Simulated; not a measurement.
# Relaxation around C on the P site in BP

C on the P site in BP, a crystal with space group F4̄3m: neutral, in a supercell of 54 atoms whose total spin moment was set to 1 μB. The atoms were relaxed with r²SCAN.

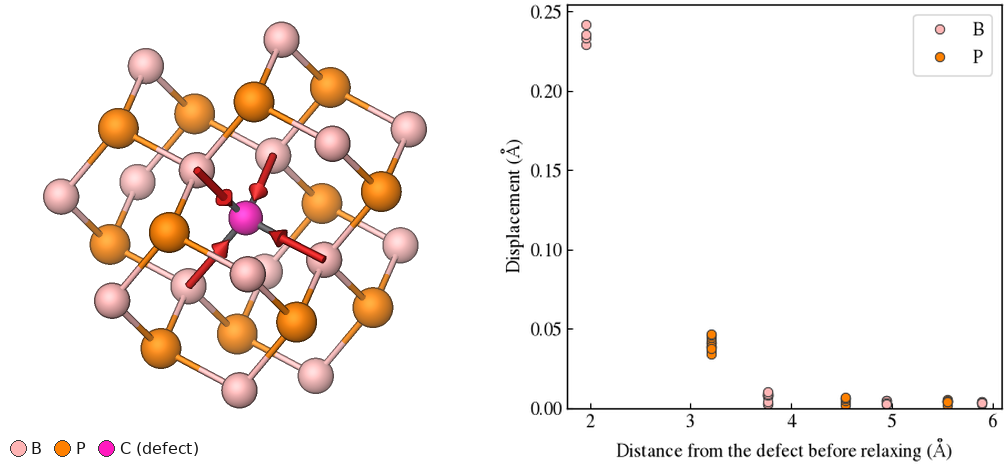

Left: the surroundings of the defect before relaxing, with arrows 6 times as long as the displacements. Right: how far each other atom moves.

The nearest neighbours of the C atom are four B. Their distance from it shrinks from 1.96 to 1.73 Å on average. The largest displacement of another atom is 0.24 Å; beyond 4.8 Å, half the shortest distance between a defect and its periodic image, no atom moves by more than 0.01 Å.

Measured cost: 8.9 min on 4 threads of Arm Neoverse V1, shared host (relaxation of atoms, r2SCAN, spin-polarised, B27P26C, 54 atoms, k-mesh 2×2×2, cutoff 500 eV).
